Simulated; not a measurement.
# ZrB2: the cost of one run

Program: an electronic-structure code. Level of theory: DFT PBEsol, scalar-relativistic, plane waves, PAW. These are calculated values, not measurements.

16 further runs of the same task are left out: 16 set aside as unsound or not needed.

## Step 1: The system as given

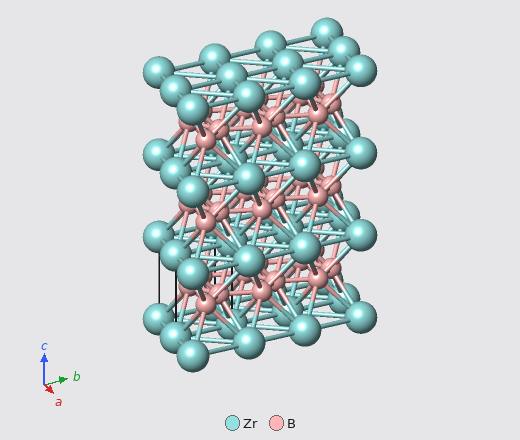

The starting structure, seen slightly off an axis (zirconium light teal, boron pink). 2×3×3 cells are drawn. Atoms on the faces are drawn again on the opposite ones.

As a file:

```cif
data_structure
_symmetry_space_group_name_H-M 'P6/mmm'
_symmetry_Int_Tables_number 191
_cell_length_a 3.1548
_cell_length_b 3.1548
_cell_length_c 3.5067
_cell_angle_alpha 90.000
_cell_angle_beta 90.000
_cell_angle_gamma 120.000
_cell_volume 30.23
loop_
_atom_site_label
_atom_site_type_symbol
_atom_site_symmetry_multiplicity
_atom_site_Wyckoff_symbol
_atom_site_fract_x
_atom_site_fract_y
_atom_site_fract_z
_atom_site_occupancy
Zr1 Zr 1 a 0.00000 0.00000 0.00000 1
B1 B 2 d 0.33333 0.66667 0.50000 1
```

This cell was relaxed beforehand with the same method: volume 10.08 Å³/atom, gap on the mesh none (metal).

## Step 2: Plan of the line

The energy is mapped over volume and the cell's shape.

The axes are (1) volume per atom: 7 values from 8.866 to 11.285 Å³; (2) c/a of the conventional cell: 7 values from 0.927 to 1.333.

Nothing else is relaxed (symmetry fixes all fractional coordinates). Energies count from the relaxed crystal. Points are written as (first, second).

## Step 3: Point (8.866 Å³, 1.333)

input.yaml reads:

```yaml
crystal:
  lattice:
    - [2.8452425819, 0.0, 0.0]
    - [-1.422621291, 2.4640523559, 0.0]
    - [0.0, 0.0, 3.7938464588]
  atoms:
    - { symbol: Zr, position: [0.0, 0.0, 0.0] }
    - { symbol: B, position: [0.3333333333, 0.6666666667, 0.5] }
    - { symbol: B, position: [0.6666666667, 0.3333333333, 0.5] }
basis:
  ecutwfc: 520.0
kpoints:
  mp_grid: { grid: [18, 18, 12] }
hamiltonian:
  xc: pbesol
scf:
  occupations: { method: gaussian, width: 0.15 }
output:
  forces: true
  stress: true
  eigenvalues: true
```

Command:

```
$ dft run input.yaml --threads 1 --pin off --max-ram 2048MiB --backend cpu --events-out ev --progress --plain --runs-dir out
```

Q: Estimate wall time and peak memory on 1 thread of Arm Neoverse V1, shared host.

About 7.3 s, with a peak of 0.39 GiB.
